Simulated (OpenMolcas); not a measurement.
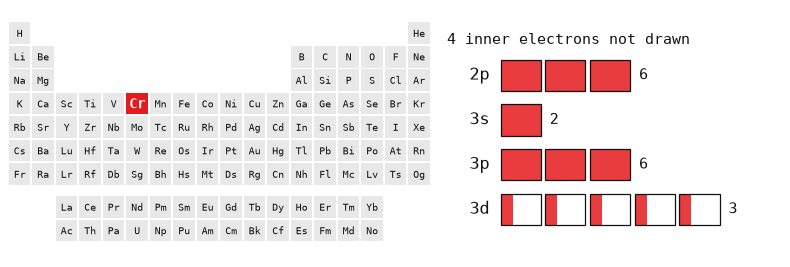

**Figure 1.** Left, the place of chromium in the periodic table; right, the outer shells of the leading configuration of the lowest level: a box for each of the 2l + 1 orbitals, shaded by the share of the shell that is filled, with the electron count at the right.

Run report: Cr³⁺, multiconfigurational calculation

Cr³⁺, among 6 point charges of −2 e at 2.03 Å, tetragonal octahedron (D4h), axial distortion 1.14, whose field is part of the energies. Computed at this level: state-averaged CASSCF, active space 3 electrons in the shell 3d, basis ANO-RCC-VDZP, DKH2 scalar Hamiltonian, spin-orbit coupling by RASSI with atomic mean-field integrals (OpenMolcas).

## Results in brief

- outcome: converged
- energy of the lowest spin-free term: −1056.78440 hartree
- energy of the lowest spin-orbit level: −1056.78465 hartree
- largest spread among components of a term: 0.0 cm⁻¹
- hardware: 1 CPU thread, shared host
- wall time: 12 s

## Notes

Without dynamic correlation the splittings between terms come out too large, often by 20 to 50 %. To bear in mind: point charges lack covalency, field too small at true ligand charges.

## Input file
```
&GATEWAY
Coord
1

Cr 0.0 0.0 0.0
Basis=ANO-RCC-VDZP
Group=XYZ
NoMove
AngMom=0.0 0.0 0.0
AMFI
XField
3 Angstrom 0
2.030000 0.000000 0.000000 -2.000000
0.000000 2.030000 0.000000 -2.000000
0.000000 0.000000 2.314200 -2.000000
&SEWARD
&RASSCF
FileOrb=start.orb
Symmetry=1
Spin=4
nActEl=3 0 0
Inactive=3 6
Ras2=5 0
CIRoot=10 10 1
SDav=10
CIMx=300
Iter=120 100
PrWF=0.3
OrbListing=Nothing
MaxOrb=0
>>> COPY $Project.JobIph JOB001
&RASSCF
FileOrb=start.orb
Symmetry=1
Spin=2
nActEl=3 0 0
Inactive=3 6
Ras2=5 0
CIRoot=40 40 1
SDav=40
CIMx=300
Iter=120 100
PrWF=0.3
OrbListing=Nothing
MaxOrb=0
>>> COPY $Project.JobIph JOB002
&RASSI
NrOfJobIphs=2 10 40
1 2 3 4 5 6 7 8 9 10
1 2 3 4 5 6 7 8 9 10 11 12 13 14 15 16 17 18 19 20 21 22 23 24 25 26 27
28 29 30 31 32 33 34 35 36 37 38 39 40
IphNames
JOB001
JOB002
EJob
SpinOrbit
DIPRint=1.0
SOCoupling=1000.0
Subsets=2
Property=9
'ANGMOM' 1 'ANGMOM' 2 'ANGMOM' 3 'MLTPL  1' 1 'MLTPL  1' 2 'MLTPL  1' 3
'AMFI' 1 'AMFI' 2 'AMFI' 3
SOProperty=3
'ANGMOM' 1 'ANGMOM' 2 'ANGMOM' 3
```

The file start.orb holds starting orbitals from an earlier step. A driver script formed the levels outside the program, from RASSI's spin-orbit matrix and the active-space energies, averaged over the components of each term or state.

## Output (extracts)
```
--- SEWARD ---
Basis set label: CR.ANO-RCC...5S4P2D1F.

      Electronic valence basis set:
      ------------------
      Associated Effective Charge  24.000000 au
      Associated Actual Charge     24.000000 au
      Nuclear Model: Point charge

      Shell  nPrim  nBasis  Cartesian Spherical Contaminant
         s      21       5        X
         p      15       4        X
         d      10       2                 X
         f       6       1                 X
                  Relativistic Douglas-Kroll-Hess integrals:
                    - DKH order of Hamiltonian: 2
                    - DKH order of Properties : 0
                  Atomic mean-field integrals
--- RASSCF ---
Wave function specifications:
      -----------------------------

      Number of closed shell electrons          18
      Number of electrons in active shells       3
      Max number of holes in RAS1 space          0
      Max nr of electrons in RAS3 space          0
      Number of inactive orbitals                9
      Number of active orbitals                  5
      Number of secondary orbitals              20
      Spin quantum number                      1.5
      State symmetry                             1
Orbital specifications:
      -----------------------

      Symmetry species                           1   2
                                                ag  au
      Frozen orbitals                            0   0
      Inactive orbitals                          3   6
      Active orbitals                            5   0
      RAS1 orbitals                              0   0
      RAS2 orbitals                              5   0
      RAS3 orbitals                              0   0
      Secondary orbitals                         7  13
      Deleted orbitals                           0   0
      Number of basis functions                 15  19
      Number of CSFs                            10
      Number of root(s) required                10
      Iter CI   SX   CI       RASSCF       Energy    max ROT     max BLB   max BLB  Level Ln srch  Step   QN
          iter iter root      energy       change     param      element    value   shift minimum  type update
 Nr of preliminary CI iterations:   1
      Total energies have been shifted. Add                -1000.00 au
        1   1    6    0   -56.49396542    0.00E+00   2.32E-01*   5  11 2 -3.86E-01*  0.10   0.00    SX    NO
        2   1    6    0   -56.71880082   -2.25E-01* -4.65E-02    6  12 2  2.11E-01*  0.38   0.00    SX    NO
        3   1    6    0   -56.73778018   -1.90E-02*  2.09E-02    5  11 2 -3.85E-02*  0.28   0.00    SX    NO
        4   1    6    0   -56.73944245   -1.66E-03* -6.12E-03    6  12 2  2.02E-02*  0.32   0.00    SX    NO
        5   1    5    0   -56.73965760   -2.15E-04* -1.83E-03    5  11 2 -5.84E-03*  0.31   0.74    QN   YES
        6   1    4    0   -56.73968743   -2.98E-05* -8.91E-05    6  12 2  1.87E-04*  0.31   1.01    QN   YES
        7   1    4    0   -56.73968748   -5.51E-08*  2.21E-05    6  12 2  5.73E-05   0.31   1.28    QN   YES
        8   1    3    0   -56.73968748   -3.02E-09  -1.12E-06    6   9 2 -2.03E-06   0.31   1.01    QN   YES
      Convergence after  8 iterations
        9   1    3    0   -56.73968748   -3.18E-12  -1.12E-06    5  11 2 -4.01E-07   0.31   1.01    QN   YES
      Natural orbitals and occupation numbers for root  1
      sym 1:   1.000000   1.000000   0.000000   1.000000  -0.000000
      Natural orbitals and occupation numbers for root  2
      sym 1:   1.000000   0.893153   0.893153   0.106847   0.106847
      Natural orbitals and occupation numbers for root  3
      sym 1:   0.106847   0.893153   1.000000   0.893153   0.106847
::    RASSCF root number  1 Total energy:  -1056.78439973
::    RASSCF root number  2 Total energy:  -1056.77027256
::    RASSCF root number  3 Total energy:  -1056.77027256
::    RASSCF root number  4 Total energy:  -1056.76426321
::    RASSCF root number  5 Total energy:  -1056.75522937
::    RASSCF root number  6 Total energy:  -1056.75306852
::    RASSCF root number  7 Total energy:  -1056.75306852
::    RASSCF root number  8 Total energy:  -1056.69193912
::    RASSCF root number  9 Total energy:  -1056.67718063
::    RASSCF root number 10 Total energy:  -1056.67718063
--- RASSCF ---
Wave function specifications:
      -----------------------------

      Number of closed shell electrons          18
      Number of electrons in active shells       3
      Max number of holes in RAS1 space          0
      Max nr of electrons in RAS3 space          0
      Number of inactive orbitals                9
      Number of active orbitals                  5
      Number of secondary orbitals              20
      Spin quantum number                      0.5
      State symmetry                             1
Orbital specifications:
      -----------------------

      Symmetry species                           1   2
                                                ag  au
      Frozen orbitals                            0   0
      Inactive orbitals                          3   6
      Active orbitals                            5   0
      RAS1 orbitals                              0   0
      RAS2 orbitals                              5   0
      RAS3 orbitals                              0   0
      Secondary orbitals                         7  13
      Deleted orbitals                           0   0
      Number of basis functions                 15  19
      Number of CSFs                            40
      Number of root(s) required                40
      Iter CI   SX   CI       RASSCF       Energy    max ROT     max BLB   max BLB  Level Ln srch  Step   QN
          iter iter root      energy       change     param      element    value   shift minimum  type update
 Nr of preliminary CI iterations:   1
      Total energies have been shifted. Add                -1000.00 au
        1   1    5    0   -56.62437946    0.00E+00  -1.32E-02    6  13 1 -1.16E-02*  0.30   0.00    SX    NO
        2   1    5    0   -56.62540540   -1.03E-03* -1.47E-03    4  12 2 -1.42E-02*  0.28   0.00    SX    NO
        3   1    5    0   -56.62549112   -8.57E-05*  1.29E-03    4  12 2  2.25E-03*  0.28   0.00    SX    NO
        4   1    5    0   -56.62550050   -9.38E-06* -3.17E-04    5  11 2 -1.53E-03*  0.28   0.00    SX    NO
        5   1    4    0   -56.62550168   -1.18E-06* -1.14E-04    4  12 2  4.26E-04*  0.28   0.74    QN   YES
        6   1    3    0   -56.62550186   -1.84E-07* -8.00E-06    3  10 1 -2.17E-05   0.28   1.02    QN   YES
        7   1    3    0   -56.62550186   -9.96E-10  -2.26E-06    3  10 1 -5.96E-06   0.28   1.23    QN   YES
      Convergence after  7 iterations
        8   1    3    0   -56.62550186   -4.30E-11  -2.26E-06    6  10 1  1.15E-07   0.28   1.23    QN   YES
      Natural orbitals and occupation numbers for root  1
      sym 1:   0.955248   0.804630   0.069947   0.955248   0.214927
      Natural orbitals and occupation numbers for root  2
      sym 1:   0.131204   0.609248   0.848595   1.156172   0.254781
      Natural orbitals and occupation numbers for root  3
      sym 1:   1.156172   0.609248   0.131204   0.848595   0.254781
::    RASSCF root number  1 Total energy:  -1056.69792889
::    RASSCF root number  2 Total energy:  -1056.69526721
::    RASSCF root number  3 Total energy:  -1056.69526721
::    RASSCF root number  4 Total energy:  -1056.69513443
::    RASSCF root number  5 Total energy:  -1056.69225453
::    RASSCF root number  6 Total energy:  -1056.68763957
::    RASSCF root number  7 Total energy:  -1056.68336259
::    RASSCF root number  8 Total energy:  -1056.68336259
::    RASSCF root number  9 Total energy:  -1056.68278008
::    RASSCF root number 10 Total energy:  -1056.67369077
::    RASSCF root number 11 Total energy:  -1056.67369077
::    RASSCF root number 12 Total energy:  -1056.67145537
::    RASSCF root number 13 Total energy:  -1056.67110142
::    RASSCF root number 14 Total energy:  -1056.66474385
::    RASSCF root number 15 Total energy:  -1056.66041996
::    RASSCF root number 16 Total energy:  -1056.66041996
::    RASSCF root number 17 Total energy:  -1056.65447709
::    RASSCF root number 18 Total energy:  -1056.65363040
::    RASSCF root number 19 Total energy:  -1056.65304350
::    RASSCF root number 20 Total energy:  -1056.65304350
::    RASSCF root number 21 Total energy:  -1056.65024269
::    RASSCF root number 22 Total energy:  -1056.64916612
::    RASSCF root number 23 Total energy:  -1056.64916612
::    RASSCF root number 24 Total energy:  -1056.64060115
::    RASSCF root number 25 Total energy:  -1056.63961125
::    RASSCF root number 26 Total energy:  -1056.63159893
::    RASSCF root number 27 Total energy:  -1056.63159893
::    RASSCF root number 28 Total energy:  -1056.62225546
::    RASSCF root number 29 Total energy:  -1056.58438753
::    RASSCF root number 30 Total energy:  -1056.58267230
--- RASSI ---
SPIN-FREE ENERGIES:
  (Shifted by EMIN (a.u.) =      -1056.7843997324)

 SF State       Relative EMIN(au)   Rel lowest level(eV)    D:o, cm**(-1)      L_eff

     1             0.0000000000        0.0000000000              0.0000         3.0
     2             0.0141271747        0.3844200071           3100.5565         3.0
     3             0.0141271747        0.3844200071           3100.5565         3.0
     4             0.0201365243        0.5479427395           4419.4562         3.0
     5             0.0291703575        0.7937658649           6402.1535         2.9
     6             0.0313312150        0.8525657921           6876.4069         3.0
     7             0.0313312150        0.8525657921           6876.4069         3.0
    11             0.0864708465        2.3529916036          18978.1572         4.0
    12             0.0891325206        2.4254194442          19562.3271         4.0
    13             0.0891325206        2.4254194442          19562.3271         4.0
    14             0.0892653073        2.4290327552          19591.4704         4.0
    15             0.0921452019        2.5073986795          20223.5342         4.1
     8             0.0924606120        2.5159814253          20292.7587         1.2
    16             0.0967601673        2.6329782846          21236.4020         4.0
    17             0.1010371434        2.7493607347          22175.0898         4.0
    18             0.1010371434        2.7493607347          22175.0898         4.0
    19             0.1016196564        2.7652117218          22302.9366         4.0
    10             0.1072191015        2.9175803836          23531.8728         1.0
     9             0.1072191015        2.9175803836          23531.8728         1.0
    20             0.1107089614        3.0125443098          24297.8085         4.1
    21             0.1107089614        3.0125443098          24297.8085         4.1
    22             0.1129443581        3.0733725514          24788.4213         4.3
    23             0.1132983168        3.0830042598          24866.1063         4.8
    24             0.1196558809        3.2560023917          26261.4304         4.0
    25             0.1239797705        3.3736614209          27210.4144         3.2
    26             0.1239797705        3.3736614209          27210.4144         3.2
    27             0.1299226444        3.5353752587          28514.7245         1.8
    28             0.1307693337        3.5584148471          28700.5513         3.9
    29             0.1313562359        3.5743852711          28829.3615         4.6
    30             0.1313562359        3.5743852711          28829.3615         4.6
    31             0.1341570459        3.6505991923          29444.0682         3.1
    32             0.1352336155        3.6798941442          29680.3479         4.3
    33             0.1352336155        3.6798941442          29680.3479         4.3
    34             0.1437985862        3.9129588696          31560.1417         4.8
    35             0.1447884845        3.9398953760          31777.3993         3.5
    36             0.1528007982        4.1579215394          33535.8989         3.5
    37             0.1528007982        4.1579215394          33535.8989         3.5
    38             0.1621442748        4.4121704890          35586.5549         3.5
    39             0.2000122059        5.4426093898          43897.6052         3.0
    40             0.2017274371        5.4892832084          44274.0549         3.0
Eigenvalues of complex Hamiltonian:
   -----------------------------------
  (Shifted by EMIN (a.u.) =      -1056.7843997324)

 SO State       Relative EMIN(au)   Rel lowest level(eV)    D:o, cm**(-1)     J-value

     1            -0.0002490068        0.0000000000              0.0000         2.7
     2            -0.0002490068        0.0000000000              0.0000         2.7
     3            -0.0002164356        0.0008863058              7.1485         2.5
     4            -0.0002164356        0.0008863058              7.1485         2.5
     5             0.0130324268        0.3614062184           2914.9377         2.3
     6             0.0130324268        0.3614062184           2914.9377         2.3
     7             0.0138188645        0.3828062774           3087.5409         2.7
     8             0.0138188645        0.3828062774           3087.5409         2.7
     9             0.0144268605        0.3993506927           3220.9806         2.6
    10             0.0144268605        0.3993506927           3220.9806         2.6
    11             0.0149463844        0.4134876569           3335.0029         2.3
    12             0.0149463844        0.4134876569           3335.0029         2.3
    13             0.0198491931        0.5468998794           4411.0450         2.6
    14             0.0198491931        0.5468998794           4411.0450         2.6
    15             0.0200873105        0.5533793838           4463.3057         2.5
    16             0.0200873105        0.5533793838           4463.3057         2.5
    17             0.0285033507        0.7823915054           6310.4131         2.6
    18             0.0285033507        0.7823915054           6310.4131         2.6
    19             0.0287425475        0.7889003814           6362.9107         2.7
    20             0.0287425475        0.7889003814           6362.9107         2.7
    21             0.0311675948        0.8548892792           6895.1470         2.8
    22             0.0311675948        0.8548892792           6895.1470         2.8
    23             0.0316220991        0.8672569716           6994.8992         2.8
    24             0.0316220991        0.8672569716           6994.8992         2.8
    25             0.0317685023        0.8712408056           7027.0310         3.6
    26             0.0317685023        0.8712408056           7027.0310         3.6
    27             0.0323169162        0.8861639085           7147.3939         3.6
    28             0.0323169162        0.8861639085           7147.3939         3.6
    29             0.0861523372        2.3511003433          18962.9031         3.3
    30             0.0861523372        2.3511003433          18962.9031         3.3
    31             0.0882190052        2.4073372437          19416.4843         3.4
    32             0.0882190052        2.4073372437          19416.4843         3.4
    33             0.0895843054        2.4444889551          19716.1331         3.9
    34             0.0895843054        2.4444889551          19716.1331         3.9
    35             0.0896348663        2.4458647871          19727.2299         4.0
    36             0.0896348663        2.4458647871          19727.2299         4.0
    37             0.0918820352        2.5070133686          20220.4265         2.4
    38             0.0918820352        2.5070133686          20220.4265         2.4
    39             0.0923028424        2.5184641163          20312.7830         1.6
    40             0.0923028424        2.5184641163          20312.7830         1.6
    41             0.0923375425        2.5194083546          20320.3988         2.0
Weights of the five most important spin-orbit-free states for each spin-orbit state.

 SO State  Total energy (au)           Spin-free states, spin, and weights
 -------------------------------------------------------------------------------------------------------
    1        -0.000249       1 1.5  0.9849    3 1.5  0.0070    2 1.5  0.0070    4 1.5  0.0005   19 0.5  0.0002
    2        -0.000249       1 1.5  0.9849    2 1.5  0.0070    3 1.5  0.0070    4 1.5  0.0005   19 0.5  0.0002
    3        -0.000216       1 1.5  0.9894    4 1.5  0.0047    3 1.5  0.0027    2 1.5  0.0027   17 0.5  0.0001
    4        -0.000216       1 1.5  0.9894    4 1.5  0.0047    2 1.5  0.0027    3 1.5  0.0027   18 0.5  0.0001
    5         0.013032       3 1.5  0.4944    2 1.5  0.4944    1 1.5  0.0048    7 1.5  0.0028    6 1.5  0.0028
    6         0.013032       3 1.5  0.4944    2 1.5  0.4944    1 1.5  0.0048    6 1.5  0.0028    7 1.5  0.0028
    7         0.013819       2 1.5  0.4936    3 1.5  0.4936    1 1.5  0.0091    5 1.5  0.0025    6 1.5  0.0003
    8         0.013819       2 1.5  0.4936    3 1.5  0.4936    1 1.5  0.0091    5 1.5  0.0025    7 1.5  0.0003
    9         0.014427       3 1.5  0.4939    2 1.5  0.4939    5 1.5  0.0053    1 1.5  0.0052    7 1.5  0.0005
   10         0.014427       2 1.5  0.4939    3 1.5  0.4939    5 1.5  0.0053    1 1.5  0.0052    7 1.5  0.0005
   11         0.014946       3 1.5  0.4949    2 1.5  0.4949    6 1.5  0.0033    7 1.5  0.0033    5 1.5  0.0028
   12         0.014946       2 1.5  0.4949    3 1.5  0.4949    7 1.5  0.0033    6 1.5  0.0033    5 1.5  0.0028
```

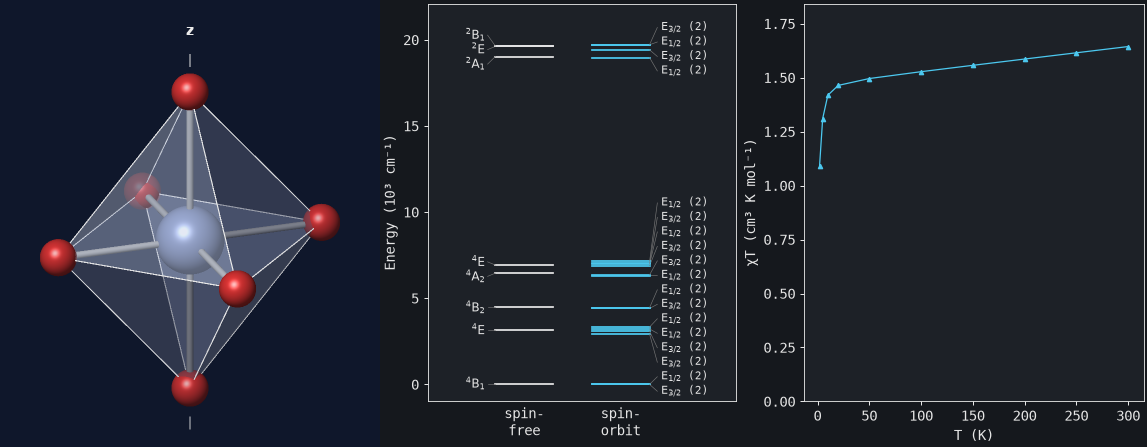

**Figure 2.** Cr³⁺ (3d³) among 6 point charges of −2 e at 2.03 Å, arranged as: tetragonal octahedron (D4h), axial distortion 1.14, with its levels and susceptibility. Labels give the representation in O, Td, D4 or D3 as the site allows (double group for half-integer spin) where it could be assigned and, in brackets, the degeneracy; spin-free states, where drawn, share the zero of the spin-orbit levels. Powder susceptibility by Van Vleck's formula. The ground level is E₃/₂, a Kramers doublet, 100 % from states of spin multiplicity 4. Its principal g values are 1.81, 3.50 and 3.50, easy-plane. The next level lies at 7.1 cm⁻¹ (E₁/₂). The lowest spin-free state is ⁴B₁, from the free-ion F term; of the same spin there follow at 3,100 cm⁻¹ (⁴E), 4,420 cm⁻¹ (⁴B₂) and 6,400 cm⁻¹ (⁴A₂) above it. χT is 1.09 cm³ K mol⁻¹ at 2 K and 1.64 at 300 K, an effective moment of 3.63 μB.
